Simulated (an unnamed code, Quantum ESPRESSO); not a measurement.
# RbCl (Fm-3m): faulty phonon inputs

Wanted: the program's answer to mistakes in the inputs for RbCl (Fm-3m).

Calculated with Quantum ESPRESSO 7.5; DFT PBE, scalar-relativistic, plane waves, PseudoDojo norm-conserving pseudopotentials.

The database entry behind the starting cell differs from later determinations by our own check (about 0.5 % short), so it need not match the best structure at ambient conditions.

## (1) Starting point

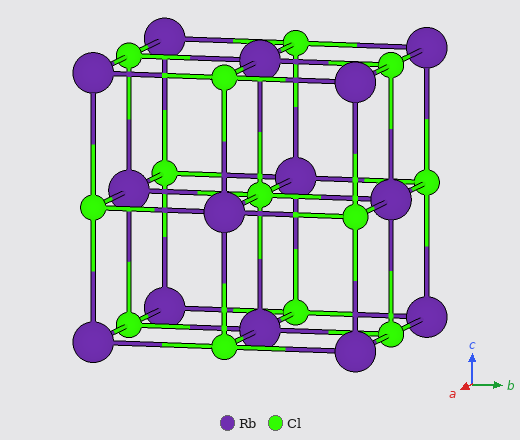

The cell as given, slightly off an axis (rubidium purple, chlorine green). This picture shows the conventional cell, with its axes. Some periodic images of atoms are drawn too.

## (2) Self-consistent run for the response

The response is built on this ground state, so it is converged far tighter than an energy would need. With a gap, occupations are fixed, which also allows the response to an electric field.

The input, scf.in:

```
 &control
    calculation='scf',
    prefix='x',
    outdir='./tmp',
    pseudo_dir='./pseudo',
    tprnfor=.true.,
    tstress=.true.,
 /
 &system
    ibrav=0,
    nat=2,
    ntyp=2,
    ecutwfc=58.0,
    occupations='fixed',
    nbnd=10,
 /
 &electrons
    conv_thr=1.0d-12,
    mixing_beta=0.7,
    electron_maxstep=100,
 /
ATOMIC_SPECIES
 Rb     85.4678  Rb.upf
 Cl     35.4500  Cl.upf
CELL_PARAMETERS angstrom
    -3.348465325    0.000000000    3.348465325
     0.000000000    3.348465325    3.348465325
    -3.348465325    3.348465325    0.000000000
ATOMIC_POSITIONS crystal
 Rb     0.000000000   0.000000000   0.000000000
 Cl     0.500000000   0.500000000   0.500000000
K_POINTS automatic
 6 6 6 0 0 0
```

Started as:

```
$ OMP_NUM_THREADS=1 mpirun -n 2 pw.x -nk 2 -in scf.in > scf.out
```

The program printed:

```text
[banners, grids, parts of the stress and lines that vanish by symmetry left out]
Program PWSCF v.7.5
     Message from routine setup:
     using ibrav=0 with symmetry is DISCOURAGED, use correct ibrav instead
[...]
kinetic-energy cutoff     =      58.0000  Ry
     charge density cutoff     =     232.0000  Ry
     scf convergence threshold =      1.0E-12
[...]
Exchange-correlation= PBE
                           (   1   4   3   4   0   0   0)
[...]
48 Sym. Ops., with inversion, found
[...]
number of k points=    16
[...]
End of self-consistent calculation
[...]
highest occupied, lowest unoccupied level (ev):     0.7161    5.5538
!    total energy              =     -87.09243293 Ry
[...]
convergence has been achieved in  10 iterations
[...]
atom    1 type  1   force =     0.00000000    0.00000000    0.00000000
     atom    2 type  2   force =     0.00000000    0.00000000    0.00000000
     Total force =     0.000000     Total SCF correction =     0.000000
[...]
total   stress  (Ry/bohr**3)                   (kbar)     P=       -0.12
[...]
XML data file, charge density, pseudopotentials, collected wavefunctions

   JOB DONE.
```

Run time: 7.2 s. Hardware: 2 MPI ranks of Intel Xeon Platinum 8375C at 2.90GHz (Ice Lake), shared host.

Read from the output:

```yaml
volume_per_atom: 37.54 Å³
pressure: -0.01200 GPa
gap_on_the_k_mesh: 4.838 eV
```

The cell stands at -0.012 GPa, close enough for phonons.

## (3) Linear response on the mesh

Linear response treats each wavevector in the unit cell, with no supercell; the 2×2×2 mesh fixes the range of the force constants to be had.

The input, ph.in:

```
phonons
 &inputph
    prefix='x',
    outdir='./tmp',
    fildyn='x.dyn',
    tr2_ph=1.0d-18,
    epsil=.true.,
    ldisp=.true.,
    nq1=2,
    nq2=2,
    nq3=2,
 /
```

Started as:

```
$ OMP_NUM_THREADS=1 mpirun -n 2 ph.x -nk 2 -in ph.in > ph.out
```

The program printed:

```text
[banners, grids, parts of the stress and lines that vanish by symmetry left out]
[banner, memory and clock lines left out]
Program PHONON v.7.5

     ./tmp/x.save/

     IMPORTANT: XC functional enforced from input :
     Exchange-correlation= PBE
                           (   1   4   3   4   0   0   0)
     Any further DFT definition will be discarded
     Please, verify this is what you really want

     G-vector sticks info

     Reading collected, re-writing distributed wavefunctions in ./tmp/

     Dynamical matrices for ( 2, 2, 2)  uniform grid of q-points
     (   3 q-points):
       N         xq(1)         xq(2)         xq(3)
       1   0.000000000   0.000000000   0.000000000
       2   0.353553391  -0.353553391   0.353553391
       3   0.000000000  -0.707106781   0.000000000

     Number and degeneracy of irreps per q-point
       N         xq(1)         xq(2)         xq(3)   N irreps
       1   0.000000000   0.000000000   0.000000000       2
        3   3
       2   0.353553391  -0.353553391   0.353553391       4
        1   2   1   2
       3   0.000000000  -0.707106781   0.000000000       4
        1   1   2   2

     Calculation of q =    0.0000000   0.0000000   0.0000000

     phonons

     bravais-lattice index     =            0
     lattice parameter (alat)  =       8.9487  a.u.
     unit-cell volume          =     506.7153 (a.u.)^3
     number of atoms/cell      =            2
     number of atomic types    =            2
     kinetic-energy cut-off    =      58.0000  Ry
     charge density cut-off    =     232.0000  Ry
     convergence threshold     =      1.0E-18
     beta                      =       0.7000
     number of iterations used =            4
     Exchange-correlation= PBE
                           (   1   4   3   4   0   0   0)

     celldm(1)=    8.94869  celldm(2)=    0.00000  celldm(3)=    0.00000
     celldm(4)=    0.00000  celldm(5)=    0.00000  celldm(6)=    0.00000

     crystal axes: (cart. coord. in units of alat)
               a(1) = ( -0.7071  0.0000  0.7071 )
               a(2) = (  0.0000  0.7071  0.7071 )
               a(3) = ( -0.7071  0.7071  0.0000 )

     reciprocal axes: (cart. coord. in units 2 pi/alat)
               b(1) = ( -0.7071 -0.7071  0.7071 )
               b(2) = (  0.7071  0.7071  0.7071 )
               b(3) = ( -0.7071  0.7071 -0.7071 )

     Atoms inside the unit cell:

     Cartesian axes

     site n.  atom      mass           positions (alat units)
        1  Rb     85.4678   tau(    1) = (    0.00000    0.00000    0.00000  )
        2  Cl     35.4500   tau(    2) = (   -0.70711    0.70711    0.70711  )

     Computing dynamical matrix for
                    q = (   0.0000000   0.0000000   0.0000000 )

     49 Sym.Ops. (with q -> -q+G )

     G cutoff =  470.5953  (  30395 G-vectors)     FFT grid: ( 45, 45, 45)
     number of k points=    16

     PseudoPot. # 1 for Rb read from file:
     ./pseudo/Rb.upf
     Pseudo is Norm-conserving + core correction, Zval =  9.0

     PseudoPot. # 2 for Cl read from file:
     ./pseudo/Cl.upf
     Pseudo is Norm-conserving + core correction, Zval =  7.0

     Mode symmetry, O_h (m-3m)  point group:

     Electric field:
     Dielectric constant
     Born effective charges in two ways

     Atomic displacements:
     There are    2 irreducible representations

     Representation     1      3 modes -  To be done

     Representation     2      3 modes -  To be done

     Alpha used in Ewald sum =   2.3000

     Electric Fields Calculation

      iter #   1   av.it.:   5.8
      thresh= 1.000E-02 alpha_mix =  0.700 |ddv_scf|^2 =  1.149E-07

      [... iterations left out ...]
      iter #   9   av.it.:  10.9
      thresh= 1.172E-10 alpha_mix =  0.700 |ddv_scf|^2 =  9.795E-20

     End of electric fields calculation

          Dielectric constant in cartesian axis

          (       2.282124718       0.000000000       0.000000000 )
          (       0.000000000       2.282124718      -0.000000000 )
          (       0.000000000      -0.000000000       2.282124718 )

          Effective charges (d Force / dE) in cartesian axis without acoustic sum rule applied (asr)

           atom    1  Rb    Mean Z*:        1.16658
      Ex  (        1.16658        0.00000        0.00000 )
      Ey  (        0.00000        1.16658       -0.00000 )
      Ez  (        0.00000       -0.00000        1.16658 )
           atom    2  Cl    Mean Z*:       -1.16703
      Ex  (       -1.16703        0.00000        0.00000 )
      Ey  (        0.00000       -1.16703       -0.00000 )
      Ez  (        0.00000       -0.00000       -1.16703 )

          Effective charges Sum: Mean:       -0.00045
             -0.00045        0.00000        0.00000
              0.00000       -0.00045       -0.00000
              0.00000       -0.00000       -0.00045

          Effective charges (d Force / dE) in cartesian axis with asr applied:
           atom    1  Rb    Mean Z*:        1.16680
      E*x (        1.16680       -0.00000        0.00000 )
      E*y (        0.00000        1.16680       -0.00000 )
      E*z (        0.00000       -0.00000        1.16680 )
           atom    2  Cl    Mean Z*:       -1.16680
      E*x (       -1.16680        0.00000       -0.00000 )
      E*y (       -0.00000       -1.16680        0.00000 )
      E*z (       -0.00000        0.00000       -1.16680 )

     Representation #   1 modes #   1   2   3

     Self-consistent Calculation

      iter #   1   av.it.:   5.9
      thresh= 1.000E-02 alpha_mix =  0.700 |ddv_scf|^2 =  2.173E-07

      [... iterations left out ...]
      iter #   8   av.it.:  10.9
      thresh= 9.114E-10 alpha_mix =  0.700 |ddv_scf|^2 =  3.473E-19

     End of self-consistent calculation

     Convergence has been achieved

     Representation #   2 modes #   4   5   6

     Self-consistent Calculation

      iter #   1   av.it.:   6.0
      thresh= 1.000E-02 alpha_mix =  0.700 |ddv_scf|^2 =  2.409E-07

      [... iterations left out ...]
      iter #   8   av.it.:  10.9
      thresh= 9.133E-10 alpha_mix =  0.700 |ddv_scf|^2 =  3.116E-19

     End of self-consistent calculation

     Convergence has been achieved

     Number of q in the star =    1
     List of q in the star:
          1   0.000000000   0.000000000   0.000000000

          Dielectric constant in cartesian axis

          (       2.282124718       0.000000000       0.000000000 )
          (       0.000000000       2.282124718      -0.000000000 )
          (       0.000000000      -0.000000000       2.282124718 )

          Effective charges (d Force / dE) in cartesian axis without acoustic sum rule applied (asr)

           atom    1  Rb    Mean Z*:        1.16658
      Ex  (        1.16658        0.00000        0.00000 )
      Ey  (        0.00000        1.16658       -0.00000 )
      Ez  (        0.00000       -0.00000        1.16658 )
           atom    2  Cl    Mean Z*:       -1.16703
      Ex  (       -1.16703        0.00000        0.00000 )
      Ey  (        0.00000       -1.16703       -0.00000 )
      Ez  (        0.00000       -0.00000       -1.16703 )

          Effective charges Sum: Mean:       -0.00045
             -0.00045        0.00000        0.00000
              0.00000       -0.00045       -0.00000
              0.00000       -0.00000       -0.00045

          Effective charges (d Force / dE) in cartesian axis with asr applied:
           atom    1  Rb    Mean Z*:        1.16680
      E*x (        1.16680       -0.00000        0.00000 )
      E*y (        0.00000        1.16680       -0.00000 )
      E*z (        0.00000       -0.00000        1.16680 )
           atom    2  Cl    Mean Z*:       -1.16680
      E*x (       -1.16680        0.00000       -0.00000 )
      E*y (       -0.00000       -1.16680        0.00000 )
      E*z (       -0.00000        0.00000       -1.16680 )

          Effective charges (d P / du) in cartesian axis

           atom      1Rb
      Px  (        1.16657        0.00000       -0.00000 )
      Py  (        0.00000        1.16657        0.00000 )
      Pz  (        0.00000        0.00000        1.16657 )
           atom      2Cl
      Px  (       -1.16703        0.00000       -0.00000 )
      Py  (        0.00000       -1.16703        0.00000 )
      Pz  (       -0.00000        0.00000       -1.16703 )

     Diagonalizing the dynamical matrix

     q = (    0.000000000   0.000000000   0.000000000 )

 **************************************************************************
     freq (    1) =      -0.029173 [THz] =      -0.973093 [cm-1]
     freq (    2) =      -0.029173 [THz] =      -0.973093 [cm-1]
     freq (    3) =      -0.029173 [THz] =      -0.973093 [cm-1]
     freq (    4) =       3.049530 [THz] =     101.721356 [cm-1]
     freq (    5) =       3.049530 [THz] =     101.721356 [cm-1]
     freq (    6) =       3.049530 [THz] =     101.721356 [cm-1]
 **************************************************************************

     Mode symmetry, O_h (m-3m)  point group:

     freq (   1-   3) =         -1.0  [cm-1]   --> T_1u G_15  G_4- I
     freq (   4-   6) =        101.7  [cm-1]   --> T_1u G_15  G_4- I

     Calculation of q =    0.3535534  -0.3535534   0.3535534
     [... set-up and bands at k+q left out ...]

     Mode symmetry, D_3d (-3m)  point group:

     Atomic displacements:
     There are    4 irreducible representations

     Representation     1      1 modes -  To be done

     Representation     2      2 modes -  To be done

     Representation     3      1 modes -  To be done

     Representation     4      2 modes -  To be done

     Message from routine init_vloc:
     Interpolation table for Vloc re-allocated

     Alpha used in Ewald sum =   2.3000

     Representation #   1 mode #   1

     Self-consistent Calculation

      iter #   1   av.it.:   5.9
      thresh= 1.000E-02 alpha_mix =  0.700 |ddv_scf|^2 =  2.135E-05

      [... iterations left out ...]
      iter #  10   av.it.:   9.0
      thresh= 1.180E-10 alpha_mix =  0.700 |ddv_scf|^2 =  3.994E-20

     End of self-consistent calculation

     Convergence has been achieved

     Representation #   2 modes #   2   3

     Self-consistent Calculation

[...]
[... iterations left out ...]
[...]
End of self-consistent calculation

     Convergence has been achieved

     Representation #   3 mode #   4

     Self-consistent Calculation

[...]
[... iterations left out ...]
[...]
End of self-consistent calculation

     Convergence has been achieved

     Representation #   4 modes #   5   6

     Self-consistent Calculation

[...]
[... iterations left out ...]
[...]
End of self-consistent calculation

     Convergence has been achieved

     Number of q in the star =    4
     List of q in the star:
          1   0.353553391  -0.353553391   0.353553391
          2   0.353553391   0.353553391  -0.353553391
          3  -0.353553391  -0.353553391  -0.353553391
          4   0.353553391  -0.353553391  -0.353553391

     Diagonalizing the dynamical matrix

     q = (    0.353553391  -0.353553391   0.353553391 )

 **************************************************************************
     freq (    1) =       1.755692 [THz] =      58.563567 [cm-1]
     freq (    2) =       1.755692 [THz] =      58.563567 [cm-1]
     freq (    3) =       2.815195 [THz] =      93.904808 [cm-1]
     freq (    4) =       2.852318 [THz] =      95.143088 [cm-1]
     freq (    5) =       2.852318 [THz] =      95.143088 [cm-1]
     freq (    6) =       4.055785 [THz] =     135.286418 [cm-1]
 **************************************************************************

     Mode symmetry, D_3d (-3m)  point group:

     freq (   1-   2) =         58.6  [cm-1]   --> E_u  L_3'
     freq (   3-   3) =         93.9  [cm-1]   --> A_2u L_2'
     freq (   4-   5) =         95.1  [cm-1]   --> E_g  L_3
     freq (   6-   6) =        135.3  [cm-1]   --> A_1g L_1

     Calculation of q =    0.0000000  -0.7071068   0.0000000
     [... set-up and bands at k+q left out ...]

     Mode symmetry, D_4h(4/mmm) point group:

     Atomic displacements:
     There are    4 irreducible representations

     Representation     1      1 modes -  To be done

     Representation     2      1 modes -  To be done

     Representation     3      2 modes -  To be done

     Representation     4      2 modes -  To be done

     Alpha used in Ewald sum =   2.3000

     Representation #   1 mode #   1

     Self-consistent Calculation

[...]
[... iterations left out ...]
[...]
End of self-consistent calculation

     Convergence has been achieved

     Representation #   2 mode #   2

     Self-consistent Calculation

[...]
[... iterations left out ...]
[...]
End of self-consistent calculation

     Convergence has been achieved

     Representation #   3 modes #   3   4

     Self-consistent Calculation

      iter #   1   av.it.:   6.0
      thresh= 1.000E-02 alpha_mix =  0.700 |ddv_scf|^2 =  8.442E-07

      [... iterations left out ...]
      iter #   9   av.it.:  10.2
      thresh= 1.254E-10 alpha_mix =  0.700 |ddv_scf|^2 =  1.628E-19

     End of self-consistent calculation

     Convergence has been achieved

     Representation #   4 modes #   5   6

     Self-consistent Calculation

      iter #   1   av.it.:   6.0
      thresh= 1.000E-02 alpha_mix =  0.700 |ddv_scf|^2 =  9.674E-07

      [... iterations left out ...]
      iter #   9   av.it.:  10.3
      thresh= 1.363E-10 alpha_mix =  0.700 |ddv_scf|^2 =  7.746E-20

     End of self-consistent calculation

     Convergence has been achieved

     Number of q in the star =    3
     List of q in the star:
          1   0.000000000  -0.707106781   0.000000000
          2  -0.707106781   0.000000000   0.000000000
          3   0.000000000   0.000000000   0.707106781

     Diagonalizing the dynamical matrix

     q = (    0.000000000  -0.707106781   0.000000000 )

 **************************************************************************
     freq (    1) =       1.264140 [THz] =      42.167174 [cm-1]
     freq (    2) =       1.264140 [THz] =      42.167174 [cm-1]
     freq (    3) =       2.206782 [THz] =      73.610310 [cm-1]
     freq (    4) =       3.177661 [THz] =     105.995372 [cm-1]
     freq (    5) =       3.177661 [THz] =     105.995372 [cm-1]
     freq (    6) =       3.481526 [THz] =     116.131194 [cm-1]
 **************************************************************************

     Mode symmetry, D_4h(4/mmm) point group:

     freq (   1-   2) =         42.2  [cm-1]   --> E_u  X_5' M_5'
     freq (   3-   3) =         73.6  [cm-1]   --> A_2u X_4' M_4'
     freq (   4-   5) =        106.0  [cm-1]   --> E_u  X_5' M_5'
     freq (   6-   6) =        116.1  [cm-1]   --> A_2u X_4' M_4'
```

Wall time 5.5 min (2 MPI ranks); 11 min of CPU time.

Read from the output:

* miss of the charge sum rule: 4.50e-4 e
* largest acoustic frequency at the zone centre before the sum rule: -0.97 cm⁻¹
* highest optical zone-centre mode (no LO-TO term): 101.7 cm⁻¹
* lowest optical zone-centre mode: 101.7 cm⁻¹
* mean high-frequency dielectric constant: 2.282
* largest Born charge in size (third of the trace): 1.167 e
* lowest mode on the q mesh (acoustic ones at the zone centre apart): 42.17 cm⁻¹

Frequencies (cm⁻¹) at each irreducible wavevector; negative means imaginary. Frequencies by wavevector:

| q (fractions) | star | mode 1 | mode 2 | mode 3 | mode 4 | mode 5 | mode 6 |
| --- | --- | --- | --- | --- | --- | --- | --- |
| 0 0 0 | 1 | -0.97 | -0.97 | -0.97 | 101.7 | 101.7 | 101.7 |
| 0 0 -0.5 | 4 | 58.56 | 58.56 | 93.9 | 95.14 | 95.14 | 135.3 |
| 0 -0.5 -0.5 | 3 | 42.17 | 42.17 | 73.61 | 106 | 106 | 116.1 |

Born charge (rows field, columns displacement), before the sum rule (e), principal values of the symmetric part by kind of site:

| atom | atoms with these values | low | middle | high | mean |
| --- | --- | --- | --- | --- | --- |
| Rb1 | 1 | 1.17 | 1.17 | 1.17 | 1.17 |
| Cl2 | 1 | -1.17 | -1.17 | -1.17 | -1.17 |

In full for Cl2:

```
-1.17  0.00  0.00
 0.00 -1.17  0.00
 0.00  0.00 -1.17
```

High-frequency dielectric tensor:

```
2.28 0.00 0.00
0.00 2.28 0.00
0.00 0.00 2.28
```

The acoustic modes at Γ come out as far as 1.0 cm⁻¹ from zero, where they should vanish, a small numerical error; the Born charges miss their sum rule by 4.5e-4 e, which is good.

[end of part 1 of 2]

[Host names and launcher messages were left out of these logs when they were recorded.]

[Logs are printed without paths, hosts, clocks, repeated set-up lines and the standing remarks that a program may print on its own settings, such as how far it seeks lower states.]

[Hosts, paths, dates, database ids (printed as entryN), source tags and the programs' standing remarks are cut or masked in the printed files.]
